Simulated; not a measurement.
# Formation energy of Ni_Ca in CaO

Ni on a Ca site (Ni_Ca) in CaO (Fm3̄m), in a supercell of 54 atoms. The energies are r²SCAN results of an electronic-structure code. Formation energies are given with chemical potentials of the pure elements. For Ca that is the Ca-rich limit. Other conditions shift all charge states alike, by an amount that depends on the compounds of Ni too. Each straight piece belongs to one charge state, whose charge is the slope; dots mark the transition levels.

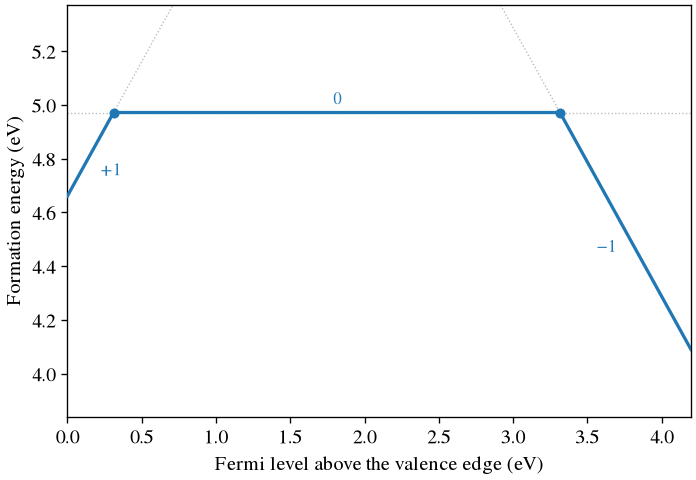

As the Fermi level rises through the gap, the lowest state goes +1 → 0 → −1. The transition levels are ε(+1/0) = 0.31 eV and ε(0/−1) = 3.32 eV above the valence edge.

Charge states from +1 to −1 were run. Charged states carry corrections for the periodic images and the potential's zero, of up to 0.19 eV. The gap is 4.20 eV in r²SCAN, as a rule still less than the measured one. The chemical potential of Ni is that of the pure element; where a compound with the host's elements holds it more firmly, the true limit is lower, which raises all these energies alike and leaves the levels alone.

Values given without a source come from calculations.

Wall times in the study that this comes from, which may hold more runs than are used here, all on 4 threads of Arm Neoverse V1, shared host:

| run | level | formula | atoms | charge | k-mesh | cutoff | runs | wall time |
| --- | --- | --- | --- | --- | --- | --- | --- | --- |
| relaxation of atoms | r2SCAN, spin-polarised | Ca26NiO27 | 54 | -1 | 1×1×1 | 500 eV | 1 | 21 min |
| relaxation of atoms | r2SCAN | Ca26NiO27 | 54 | 0 | 1×1×1 | 500 eV | 1 | 6.7 min |
| relaxation of atoms | r2SCAN, spin-polarised | Ca26NiO27 | 54 | 0 | 1×1×1 | 500 eV | 1 | 4.2 min |
| relaxation of atoms | r2SCAN, spin-polarised | Ca26NiO27 | 54 | +1 | 1×1×1 | 500 eV | 2 | 8.6 to 11 min each |
| SCF and bands | r2SCAN | CaO | 2 | 0 | 3×3×3 | 500 eV | 1 | 1.2 s |
| SCF and fields at the nuclei, from a saved state | r2SCAN, spin-polarised | Ca26NiO27 | 54 | -1 | 2×2×2 | 500 eV | 1 | 5.2 min |
| SCF, from a saved state | r2SCAN | Ca26NiO27 | 54 | 0 | 2×2×2 | 500 eV | 4 | 2.1 to 3.2 min each |
| SCF and fields at the nuclei, from a saved state | r2SCAN, spin-polarised | Ca26NiO27 | 54 | 0 | 2×2×2 | 500 eV | 1 | 4.4 min |
| SCF and fields at the nuclei, from a saved state | r2SCAN, spin-polarised | Ca26NiO27 | 54 | +1 | 2×2×2 | 500 eV | 2 | 5.1 to 5.7 min each |
| SCF and bands | r2SCAN | CaO | 2 | 0 | 6×6×6 | 500 eV | 1 | 1.5 s |
| place-levels (post-processing) | r2SCAN | Ca26NiO27 | 54 | 0 | – | – | 1 | 0.59 s |

Each time is that of one step. Some steps read the files of earlier runs, which need not all be listed here.
